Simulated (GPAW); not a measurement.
# Bands of CaC₂ along high-symmetry lines

CaC₂ (space group I4/mmm, No. 139); a = 3.869 Å and c = 6.404 Å. The bands below were computed with LDA in GPAW (a plane-wave cutoff of 600 eV). Dots are the computed points. Zero is the top of the valence band.

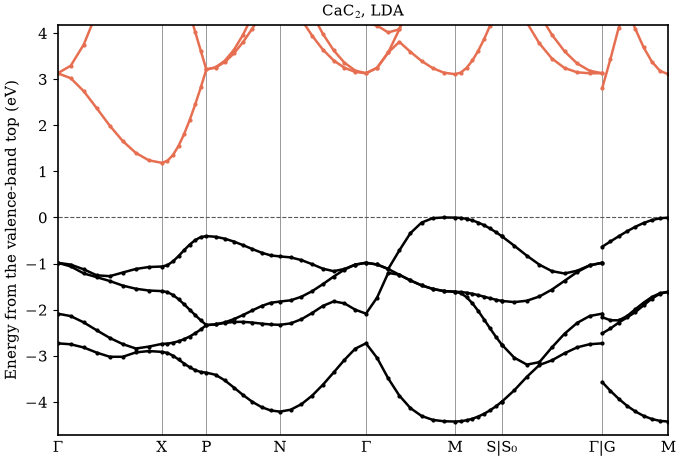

On the lines shown, the highest filled state is between M and Γ (about 12 % of the way from M), the lowest empty one at X. That makes an indirect gap of 1.19 eV. Vertical transitions start at 2.25 eV, at X. The top valence bands (4 of them) reach down to −4.4 eV. LDA as a rule gives too small a gap, so the measured one is probably larger. Whether CaC₂ takes this structure at room conditions isn't tested here.

| point | highest filled (eV) | lowest empty (eV) | difference (eV) |
| --- | --- | --- | --- |
| Γ | −0.98 | 3.13 | 4.11 |
| X | −1.06 | 1.19 | 2.25 |
| P | −0.40 | 3.21 | 3.61 |
| N | −0.84 | 4.81 | 5.65 |
| M | 0.00 | 3.11 | 3.11 |
| S | −0.41 | 4.80 | 5.21 |
| S₀ | −0.41 | 4.80 | 5.21 |
| G | −0.64 | 2.81 | 3.44 |

Some of these levels lie outside the frame of the plot.

Wall times in the study that this comes from, which may hold more runs than are used here (GPAW, LDA, CaC2, 3 atoms, cutoff 600 eV), all on 4 MPI ranks of Arm Neoverse V1, shared host:

| run | k-mesh | wall time |
| --- | --- | --- |
| SCF | 8×8×8 | 14 s |
| bands | – | 13 s |

Each time is that of one step. Some steps read the files of earlier runs, which need not all be listed here.
